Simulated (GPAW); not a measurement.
## A GW chain in GPAW: CaC2 (C2/m)

Wanted: ground state, empty states, screening and self-energy for CaC2 (C2/m).

Calculated with GPAW 26.7.0; LDA and many-body steps on it, plane waves.

## 1. The structure

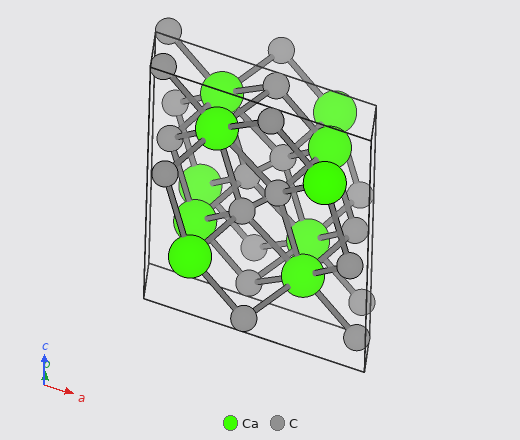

The starting structure, seen slightly off an axis (calcium green, carbon grey). 1×2×1 cells are drawn. This picture shows the conventional cell, with its axes. Some periodic images of atoms are drawn too.

Coordinates:

```cif
data_structure
_symmetry_space_group_name_H-M 'P 1'
_symmetry_Int_Tables_number 1
_cell_length_a 4.0592
_cell_length_b 4.0592
_cell_length_c 7.4158
_cell_angle_alpha 104.911
_cell_angle_beta 104.911
_cell_angle_gamma 56.308
_cell_volume 97.24
loop_
_atom_site_label
_atom_site_type_symbol
_atom_site_fract_x
_atom_site_fract_y
_atom_site_fract_z
_atom_site_occupancy
Ca1 Ca 0.79741 0.79741 0.75351 1
Ca2 Ca 0.20259 0.20259 0.24649 1
C3 C 0.07922 0.07922 0.56431 1
C4 C 0.92078 0.92078 0.43569 1
C5 C 0.45186 0.45186 0.05825 1
C6 C 0.54814 0.54814 0.94175 1
```

The cell and positions are those that the Materials Project relaxed with its own functionals (PBE, PBE+U or r2SCAN), kept fixed.

## 2. Ground state

This step: GPAW 26.7.0; DFT, LDA, plane waves, PAW.

The ground-state density comes first.

File run.py:

```python
import json
import numpy as np
from gpaw.mpi import world
from ase import Atoms
from gpaw import GPAW, PW, FermiDirac

atoms = Atoms(['Ca', 'Ca', 'C', 'C', 'C', 'C'],
    cell=[[3.5788989333, -1.9152936250, 0.0000000000],
      [3.5788989333, 1.9152936250, 0.0000000000],
      [-2.1642492833, 0.0000000000, 7.0929296546]],
    scaled_positions=[[0.7974093300, 0.7974093300, 0.7535103500],
      [0.2025906700, 0.2025906700, 0.2464896500],
      [0.0792224300, 0.0792224300, 0.5643075300],
      [0.9207775700, 0.9207775700, 0.4356924700],
      [0.4518578900, 0.4518578900, 0.0582502100],
      [0.5481421100, 0.5481421100, 0.9417497900]],
    pbc=(True, True, True))
calc = GPAW(mode=PW(600),
    xc='LDA',
    kpts={'size': (8, 8, 4), 'gamma': True},
    occupations=FermiDirac(0.001),
    nbands=-9,
    convergence={'density': 1e-6, 'bands': -3},
    maxiter=100,
    txt='gs.txt')
atoms.calc = calc
res = {'energy': atoms.get_potential_energy()}
kpts = calc.get_ibz_k_points()
res['kpts'] = kpts
res['eigenvalues'] = [calc.get_eigenvalues(kpt=k) for k in range(len(kpts))]
res['n_electrons'] = calc.get_number_of_electrons()
calc.write('gs.gpw')

if world.rank == 0:
    with open('result.json', 'w') as f:
        json.dump(res, f, default=lambda x: x.tolist())
```

Started as:

```console
mpirun -n 4 gpaw python run.py
```

Log:

```text
__  _  _
 | _ |_)|_||  |
 |__||  | ||/\| - 26.7.0

Input parameters:
  mode=PW(ecut=600.0),
  convergence={'density': 1e-06, 'bands': -3},
  kpts=MonkhorstPack(size=(8, 8, 4), gamma=True),
  maxiter=100,
  nbands=-9,
  occupations=Occupations(name='fermi-dirac', width=0.001, fixmagmom=False),
  xc=XC(name='LDA')
  [... matrices ...]
Diagonalizing LCAO Hamiltonian
Converting LCAO to pw mode

             C
                  Ca

       C
                      C

           Ca
                C

Atoms  # Å, Bohr magnetons
|   | symbol |         x |         y |        z |    initial magnetic moments |
| 0 |     Ca |  4.076911 | -0.000000 | 5.344596 | ( 0.0000,  0.0000,  0.0000) |
| 1 |     Ca |  0.916638 |  0.000000 | 1.748334 | ( 0.0000,  0.0000,  0.0000) |
| 2 |      C | -0.654244 | -0.000000 | 4.002594 | ( 0.0000,  0.0000,  0.0000) |
| 3 |      C |  5.647793 | -0.000000 | 3.090336 | ( 0.0000,  0.0000,  0.0000) |
| 4 |      C |  3.108239 |  0.000000 | 0.413165 | ( 0.0000,  0.0000,  0.0000) |
| 5 |      C |  1.885309 |  0.000000 | 6.679765 | ( 0.0000,  0.0000,  0.0000) |

Unit cell  # Å
| periodic |         x |         y |        z |  lengths |     angles |
|      yes |  3.578899 | -1.915294 | 0.000000 | 4.059171 | 104.910737 |
|      yes |  3.578899 |  1.915294 | 0.000000 | 4.059171 | 104.910737 |
|      yes | -2.164249 |  0.000000 | 7.092930 | 7.415769 |  56.308067 |

Number of symmetries: 4
Symmetry operations  # r_c * U_cc + t_c -> r_c
|   | kind |            matrix            |
| 0 |  E   |  1, 0, 0,  0, 1, 0,  0, 0, 1 |
| 1 |  σ   |  0, 1, 0,  1, 0, 0,  0, 0, 1 |
| 2 |  C2  |  0,-1, 0, -1, 0, 0,  0, 0,-1 |
| 3 |  i   | -1, 0, 0,  0,-1, 0,  0, 0,-1 |

BZ-sampling:
  Number of BZ points: 256
  Number of IBZ points: 78

  Monkhorst-Pack size: [8, 8, 4]
  Monkhorst-Pack shift: [0.0625, 0.0625, 0.125]

K-points  # in reciprocal-cell coordinates
|     |                                coordinates |     weight |
|   0 | (  0.00000000,   0.00000000,   0.00000000) | 0.00390625 |
|   1 | (  0.00000000,   0.00000000,   0.25000000) | 0.00781250 |
|   2 | (  0.00000000,   0.00000000,   0.50000000) | 0.00390625 |
|   3 | (  0.12500000,  -0.12500000,   0.00000000) | 0.00781250 |
|   4 | (  0.12500000,  -0.12500000,   0.25000000) | 0.01562500 |
|   5 | (  0.12500000,  -0.12500000,   0.50000000) | 0.00781250 |
|   6 | (  0.12500000,   0.00000000,  -0.25000000) | 0.01562500 |
|   7 | (  0.12500000,   0.00000000,   0.00000000) | 0.01562500 |
|   8 | (  0.12500000,   0.00000000,   0.25000000) | 0.01562500 |
|   9 | (  0.12500000,   0.00000000,   0.50000000) | 0.01562500 |
| ... |                                            |            |
|  77 | (  0.50000000,   0.50000000,   0.50000000) | 0.00390625 |

Plane wave coefficients: 3265
Cutoff: 600.0 eV

Spin-components: 1 (collinear spins)
Bands:           27
Projectors:      30
Spin-degeneracy: 2
Datatype:        complex128

  Storage: CPU
  Wave functions: 109_545_696 bytes (27_386_424 per core)
  Projectors: 101_431_200 bytes (25_357_800 per core)
  [... matrices ...]
Parallelization:
  kpt:    4
  domain: 1
  band:   1

Density:
  Valence electrons: 36.0
  Components: 1
  Grid points: [24 24 42]
  Charge: 0.0  # |e|

Potential:
  Grid points: [24 24 42]

species:
  Ca:
    name:    Calcium
    Z:       20.0
    valence: 10
    core:    10
    charge:  0.0  # [|e|]
    compensation charges:
      type: gauss
      rc: 0.37  # [Å]
      lmax: 2
    cutoffs:
      filter: 2.10  # [Å]
      core: 1.17  # [Å]
    projectors
    | kind |    occ | energy [eV] | rcut [Å] |
    |   3s |  2.000 |     -46.826 |    1.175 |
    |   4s |  2.000 |      -3.864 |    1.175 |
    |   3p |  6.000 |     -27.986 |    1.154 |
    |    p |        |      -0.774 |    1.154 |
    |    d |        |       0.000 |    0.937 |

    Using partial waves for Ca as LCAO basis

  C:
    name:    Carbon
    Z:       6.0
    valence: 4
    core:    2
    charge:  0.0  # [|e|]
    compensation charges:
      type: gauss
      rc: 0.20  # [Å]
      lmax: 2
    cutoffs:
      filter: 1.14  # [Å]
      core: 1.14  # [Å]
    projectors
    | kind |    occ | energy [eV] | rcut [Å] |
    |   2s |  2.000 |     -13.639 |    0.635 |
    |   2p |  2.000 |      -5.414 |    0.635 |
    |    s |        |      13.573 |    0.635 |
    |    p |        |      21.797 |    0.635 |
    |    d |        |       0.000 |    0.635 |

    Using partial waves for C as LCAO basis

Reference energy: -41008.035860  # eV

eigensolver:
  PPCG
  Converge bands: -3
  niter=2

density mixing:
  MSR1-Mixer
  Pratt-step length: 0.05
  Maximum mixing coefficient: 0.75
  Old densities: 10
  SVD Regularization: 0.005
  Good broyden scale: 1.0
  Trust region scale: 1.0
  Backstep threshold: 4.0
  History deletion threshold: 6.0
  Fourier metric: weight=20.0, sigma=0.015

occupation numbers:
  Fermi-Dirac:
    width: 0.0010  # eV

poisson solver:
  ecut: 4800.0  # eV

xc functional:
  name: None

Initialization done in: 1.829 s

convergence criteria:
- Maximum integral of absolute [dens]ity change: 1e-06 electrons / valence electron
- Maximum [total energy] change in last 3 cyles: 0.0005 eV / valence electron
- Maximum integral of absolute [eigenst]ate change: 4e-08 eV^2 / valence electron
maximum number of iterations: 100

SCF iterations
|iter     |     time |      energy | eigst |  dens |
|iter:   1|  |  -49.260691 | +0.83 |       |
|iter:   2|  |  -48.318639 | +0.15 | -0.89 |
|iter:   3|  |  -44.568305 | +0.14 | -0.94 |
|iter:   4|  |  -44.559081 | -0.77 | -1.62 |
|iter:   5|  |  -44.558242c| -1.26 | -2.00 |
|iter:   6|  |  -44.558271c| -1.52 | -2.86 |
|iter:   7|  |  -44.558295c| -2.01 | -3.19 |
|iter:   8|  |  -44.558295c| -2.60 | -3.83 |
|iter:   9|  |  -44.558295c| -3.15 | -4.42 |
|iter:  10|  |  -44.558295c| -3.17 | -5.12 |
|iter:  11|  |  -44.558295c| -3.68 | -5.75 |
|iter:  12|  |  -44.558295c| -3.96 | -6.43c|
|iter:  13|  |  -44.558295c| -4.22 | -7.11c|
|iter:  14|  |  -44.558295c| -4.54 | -7.65c|
|iter:  15|  |  -44.558295c| -4.76 | -8.54c|
|iter:  16|  |  -44.558295c| -4.90 | -9.13c|
|iter:  17|  |  -44.558295c| -5.07 | -9.75c|
|iter:  18|  |  -44.558295c| -5.24 |-10.43c|
|iter:  19|  |  -44.558295c| -5.90 |-10.91c|
|iter:  20|  |  -44.558295c| -6.36 |-11.69c|
|iter:  21|  |  -44.558295c| -6.54 |-12.27c|
|iter:  22|  |  -44.558295c| -6.72 |-12.69c|
|iter:  23|  |  -44.558295c| -6.74 |-13.11c|
|iter:  24|  |  -44.558295c| -6.81 |-13.41c|
|iter:  25|  |  -44.558295c| -6.90 |-13.75c|
|iter:  26|  |  -44.558295c| -6.95 |-14.05c|
|iter:  27|  |  -44.558295c| -7.03 |-14.38c|
|iter:  28|  |  -44.558295c| -7.11 |-14.40c|
|iter:  29|  |  -44.558295c| -7.18 |-14.48c|
|iter:  30|  |  -44.558295c| -7.25 |-14.64c|
|iter:  31|  |  -44.558295c| -7.31 |-14.88c|
|iter:  32|  |  -44.558295c| -7.39 |-15.01c|
|iter:  33|  |  -44.558295c| -7.46c|-15.10c|

Converged in 33 steps
SCF loop duration: 91.277 s (2.766 s/step)
Energy contributions relative to reference atoms: (reference = -41008.035860)
  [... matrices ...]
Energy contributions:
  Kinetic:          34.781217
  Coulomb:         -32.638384
  Zero:             -1.147607
  External:          0.000000
  Xc:              -45.553520
  Entropy:          -0.000000
  Spinorbit:         0.000000
  ----------------------------
  Free energy:     -44.558295
  Extrapolated:    -44.558295

dipole moment: (0.000006, -0.000000, 0.000008)  # |e|*Ang

Fermi level: 3.228
Eigenvalues  # (at kpt = [0.000, 0.000, 0.000])
| band index |      eig [eV] | occ [0-2] |
|          0 |       -35.744 |     2.000 |
|        ... |               |           |
|         10 |        -1.734 |     2.000 |
|         11 |         0.184 |     2.000 |
|         12 |         0.281 |     2.000 |
|         13 |         1.186 |     2.000 |
|         14 |         1.416 |     2.000 |
|         15 |         1.524 |     2.000 |
|         16 |         1.805 |     2.000 |
|         17 |         1.962 |     2.000 |
|         18 |         5.311 |     0.000 |
[...]
|         22 |         7.688 |     0.000 |
|         23 |         8.360 |     0.000 |
|         24 |         8.733 |     0.000 |
|         25 |         8.940 |     0.000 |
|         26 |         9.080 |     0.000 |

Gap: 2.120 eV
Transition (v -> c):
  (s=0, k=56, n=17, [0.38, 0.38, -0.25]) -> (s=0, k=62, n=18, [0.50, 0.00, 0.50])
Direct/indirect transitions are different
Direct gap: 2.634 eV
Transition at: (s=0, k=62, n=17, [0.50, 0.00, 0.50])
# Writing to gs.gpw (mode='')
  [... matrices ...]
```

Wall time 95 s (4 MPI ranks of Arm Neoverse V1, shared host); peak memory 0.88 GiB; 6.3 min of CPU time.

Numbers from this step:

- total energy: -44.56 eV
- gap: 2.120 eV
- k of the valence top: 0.375, 0.375, -0.25
- k of the conduction bottom: 0.5, 0, 0.5
- least direct gap: 2.634 eV

The gap is indirect, with the least direct gap 0.51 eV higher.

## 3. Bands along the symmetry lines

The cheap functional maps the bands first; the places of the edges decide which points the dearer methods must see.

File run.py:

```python
import json
import numpy as np
from gpaw.mpi import world
from gpaw import GPAW

path = [[0.000000, 0.000000, 0.000000],
    [-0.041033, 0.041033, 0.000000],
    [-0.082066, 0.082066, 0.000000],
    [-0.123100, 0.123100, 0.000000],
    [-0.164133, 0.164133, 0.000000],
    [-0.205166, 0.205166, 0.000000],
    [-0.246199, 0.246199, 0.000000],
    [-0.287233, 0.287233, 0.000000],
    [-0.328266, 0.328266, -0.000000],
    [-0.671734, -0.328266, 0.000000],
    [-0.650267, -0.349733, 0.000000],
    [-0.628801, -0.371199, 0.000000],
    [-0.607334, -0.392666, 0.000000],
    [-0.585867, -0.414133, 0.000000],
    [-0.564400, -0.435600, 0.000000],
    [-0.542934, -0.457066, 0.000000],
    [-0.521467, -0.478533, 0.000000],
    [-0.500000, -0.500000, 0.000000],
    [-0.437500, -0.437500, 0.000000],
    [-0.375000, -0.375000, 0.000000],
    [-0.312500, -0.312500, 0.000000],
    [-0.250000, -0.250000, 0.000000],
    [-0.187500, -0.187500, 0.000000],
    [-0.125000, -0.125000, 0.000000],
    [-0.062500, -0.062500, 0.000000],
    [0.000000, 0.000000, 0.000000],
    [-0.062500, -0.062500, 0.062500],
    [-0.125000, -0.125000, 0.125000],
    [-0.187500, -0.187500, 0.187500],
    [-0.250000, -0.250000, 0.250000],
    [-0.312500, -0.312500, 0.312500],
    [-0.375000, -0.375000, 0.375000],
    [-0.437500, -0.437500, 0.437500],
    [-0.500000, -0.500000, 0.500000],
    [-0.524223, -0.475777, 0.500000],
    [-0.548445, -0.451555, 0.500000],
    [-0.572668, -0.427332, 0.500000],
    [-0.596890, -0.403110, 0.500000],
    [-0.621113, -0.378887, 0.500000],
    [-0.645336, -0.354664, 0.500000],
    [-0.669558, -0.330442, 0.500000],
    [-0.693781, -0.306219, 0.500000],
    [-0.306219, 0.306219, 0.500000],
    [-0.267942, 0.267942, 0.500000],
    [-0.229664, 0.229664, 0.500000],
    [-0.191387, 0.191387, 0.500000],
    [-0.153110, 0.153110, 0.500000],
    [-0.114832, 0.114832, 0.500000],
    [-0.076555, 0.076555, 0.500000],
    [-0.038277, 0.038277, 0.500000],
    [0.000000, 0.000000, 0.500000],
    [0.000000, 0.000000, 0.437500],
    [0.000000, 0.000000, 0.375000],
    [0.000000, 0.000000, 0.312500],
    [0.000000, 0.000000, 0.250000],
    [0.000000, 0.000000, 0.187500],
    [0.000000, 0.000000, 0.125000],
    [0.000000, 0.000000, 0.062500],
    [0.000000, 0.000000, 0.000000],
    [-0.500000, 0.000000, 0.500000],
    [-0.437500, 0.000000, 0.437500],
    [-0.375000, 0.000000, 0.375000],
    [-0.312500, 0.000000, 0.312500],
    [-0.250000, 0.000000, 0.250000],
    [-0.187500, 0.000000, 0.187500],
    [-0.125000, 0.000000, 0.125000],
    [-0.062500, 0.000000, 0.062500],
    [0.000000, 0.000000, 0.000000],
    [-0.062500, 0.000000, 0.000000],
    [-0.125000, 0.000000, 0.000000],
    [-0.187500, 0.000000, 0.000000],
    [-0.250000, 0.000000, 0.000000],
    [-0.312500, 0.000000, 0.000000],
    [-0.375000, 0.000000, 0.000000],
    [-0.437500, 0.000000, 0.000000],
    [-0.500000, 0.000000, -0.000000]]
calc = GPAW('gs.gpw').fixed_density(kpts=path,
    symmetry='off',
    nbands=28,
    convergence={'bands': 24},
    txt='bands.txt')
res = {}
kpts = calc.get_ibz_k_points()
res['kpts'] = kpts
res['eigenvalues'] = [calc.get_eigenvalues(kpt=k) for k in range(len(kpts))]
res['n_electrons'] = calc.get_number_of_electrons()

if world.rank == 0:
    with open('result.json', 'w') as f:
        json.dump(res, f, default=lambda x: x.tolist())
```

Started as:

```console
mpirun -n 4 gpaw python run.py
```

Log:

```text
Diagonalizing LCAO Hamiltonian
Converting LCAO to pw mode
convergence criteria:
- Maximum integral of absolute [eigenst]ate change: 4e-08 eV^2 / valence electron
maximum number of iterations: 100

SCF iterations
|iter     |     time |      energy | eigst |  dens |
|iter:   1|  |             | +0.97 |       |
|iter:   2|  |             | +0.34 |       |
|iter:   3|  |             | -0.27 |       |
[...]
|iter:  44|  |             | -7.28 |       |
|iter:  45|  |             | -7.37 |       |
|iter:  46|  |             | -7.49c|       |
SCF steps: 46
  __  _  _
 | _ |_)|_||  |
 |__||  | ||/\| - 26.7.0

Input parameters:
  mode=PW(ecut=600.0),
  convergence={'bands': 24},
  gpts=array([24, 24, 42]),
  kpts=KPoints(kpts=array([[ 0.      ,  0.      ,  0.      ],
         [-0.041033,  0.041033,  0.      ],
         [-0.082066,  0.082066,  0.      ],
         [-0.1231  ,  0.1231  ,  0.      ],
         [-0.164133,  0.164133,  0.      ],
[...]
[-0.5644  , -0.4356  ,  0.      ],
[...]
[-0.5     , -0.5     ,  0.      ],
[...]
[ 0.      ,  0.      ,  0.      ],
[...]
[-0.076555,  0.076555,  0.5     ],
         [-0.038277,  0.038277,  0.5     ],
         [ 0.      ,  0.      ,  0.5     ],
         [ 0.      ,  0.      ,  0.4375  ],
[...]
[ 0.      ,  0.      ,  0.      ],
[...]
[ 0.      ,  0.      ,  0.      ],
[...]
[-0.375   ,  0.      ,  0.      ],
         [-0.4375  ,  0.      ,  0.      ],
         [-0.5     ,  0.      , -0.      ]])),
  maxiter=100,
  nbands=28,
  occupations=Occupations(name='fermi-dirac', width=0.001, fixmagmom=False),
  parallel={},
  symmetry=Symmetry(point_group=False, time_reversal=False),
  xc=XC(name='LDA')
```

Run time: 2 min. Hardware: 4 MPI ranks; peak memory 0.96 GiB.

This step gave:

```
gap                        : 2.148 eV
k of the valence top       : -0.3125, -0.3125, 0.3125
k of the conduction bottom : -0.5, 0, 0.5
least direct gap           : 2.634 eV
```

The gap is 2.148 eV, +0.028 eV from the run before at this level.

Electronic bands along the path, in eV, zero at the top of the highest filled band:

| point | band 15 | band 16 | band 17 | band 18 | band 19 | band 20 | band 21 | band 22 |
| --- | --- | --- | --- | --- | --- | --- | --- | --- |
| Γ | -0.85 | -0.75 | -0.47 | -0.31 | 3.04 | 3.94 | 4.82 | 4.84 |
| C | -1.68 | -1.53 | -0.44 | -0.05 | 4.23 | 4.30 | 5.27 | 5.50 |
| jump to C2 | -1.68 | -1.53 | -0.44 | -0.05 | 4.23 | 4.30 | 5.27 | 5.50 |
| Y2 | -1.21 | -0.84 | -0.58 | -0.13 | 3.93 | 5.27 | 5.35 | 5.98 |
| Γ | -0.85 | -0.75 | -0.47 | -0.31 | 3.04 | 3.94 | 4.82 | 4.84 |
| M2 | -1.18 | -0.88 | -0.15 | -0.04 | 4.41 | 4.87 | 5.43 | 6.14 |
| D | -1.54 | -1.35 | -0.32 | -0.26 | 3.58 | 4.43 | 4.96 | 5.98 |
| jump to D2 | -1.54 | -1.35 | -0.32 | -0.26 | 3.58 | 4.43 | 4.96 | 5.98 |
| A | -0.89 | -0.59 | -0.29 | -0.26 | 3.57 | 3.90 | 4.69 | 4.73 |
| Γ | -0.85 | -0.75 | -0.47 | -0.31 | 3.04 | 3.94 | 4.82 | 4.84 |
| jump to L2 | -1.18 | -0.99 | -0.61 | -0.49 | 2.15 | 4.27 | 5.65 | 6.22 |
| Γ | -0.85 | -0.75 | -0.47 | -0.31 | 3.04 | 3.94 | 4.82 | 4.84 |
| V2 | -1.22 | -1.13 | -0.46 | -0.27 | 3.11 | 3.62 | 4.81 | 5.84 |

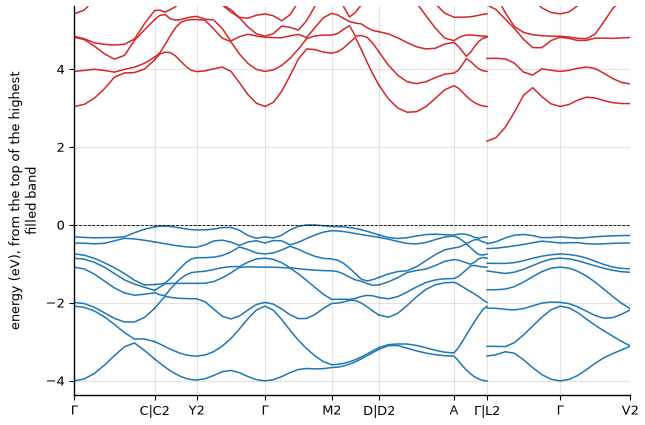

Electronic bands along the path; lines of filled and empty bands in two colours.

## 4. Empty states on the mesh, 4×4×2 mesh, 167 bands

The sums over transitions need many empty states on a uniform mesh; this step solves for them.

File run.py:

```python
import json
import numpy as np
from gpaw.mpi import world
from gpaw import GPAW

calc = GPAW('gs.gpw').fixed_density(kpts={'size': (4, 4, 2), 'gamma': True},
    nbands=194,
    convergence={'bands': 167},
    txt='nscf.txt')
calc.write('full.gpw', mode='all')
res = {}
kpts = calc.get_ibz_k_points()
res['kpts'] = kpts
res['eigenvalues'] = [calc.get_eigenvalues(kpt=k) for k in range(len(kpts))]
res['n_electrons'] = calc.get_number_of_electrons()

if world.rank == 0:
    with open('result.json', 'w') as f:
        json.dump(res, f, default=lambda x: x.tolist())
```

Started as:

```console
mpirun -n 4 gpaw python run.py
```

Log:

```text
Diagonalizing LCAO Hamiltonian
Converting LCAO to pw mode
convergence criteria:
- Maximum integral of absolute [eigenst]ate change: 4e-08 eV^2 / valence electron
maximum number of iterations: 100

SCF iterations
|iter     |     time |      energy | eigst |  dens |
|iter:   1|  |             | +4.29 |       |
|iter:   2|  |             | +3.05 |       |
|iter:   3|  |             | +1.93 |       |
[...]
|iter:  12|  |             | -6.68 |       |
|iter:  13|  |             | -7.08 |       |
|iter:  14|  |             | -7.65c|       |
SCF steps: 14
  __  _  _
 | _ |_)|_||  |
 |__||  | ||/\| - 26.7.0

Input parameters:
  mode=PW(ecut=600.0),
  convergence={'bands': 167},
  gpts=array([24, 24, 42]),
  kpts=MonkhorstPack(size=(4, 4, 2), gamma=True),
  maxiter=100,
  nbands=194,
  occupations=Occupations(name='fermi-dirac', width=0.001, fixmagmom=False),
  parallel={},
  xc=XC(name='LDA')
# Writing to full.gpw (mode='all')
  [... matrices ...]

timing:  # [seconds]
  Total: 0.073  # ━━━━━━━━━━━━━━━━━━━━━━━━━━━━━━━━━━━━━━━━━━━━━━━━━━━━━━━━━━━
```

Elapsed: 88 s, on 4 MPI ranks; peak memory 1 GiB.

Numbers from this step:

- gap: 2.191 eV
- k of the valence top: 0.5, 0.5, 0.5
- k of the conduction bottom: 0.5, 0, 0.5
- least direct gap: 2.634 eV
- k points computed: 14
- lowest point of the top converged band, above the valence top: 67.2780 eV

On this mesh the gap is 2.191 eV. The earlier step found 2.120 eV, so this mesh misses an edge.

(Continued in part 2 of 2.)

[Paths, hosts, dates, memory and timing lines, banners, echoed tables and standing remarks are left out of the program output.]

[Logs are printed without paths, hosts, clocks, repeated set-up lines and the standing remarks that a program may print on its own settings, such as how far it seeks lower states.]

[Runs of the session that timed out or met a known fault of the program may be left out.]

[Hosts, paths, dates, database ids (printed as entryN), source tags and the programs' standing remarks are cut or masked in the printed files.]
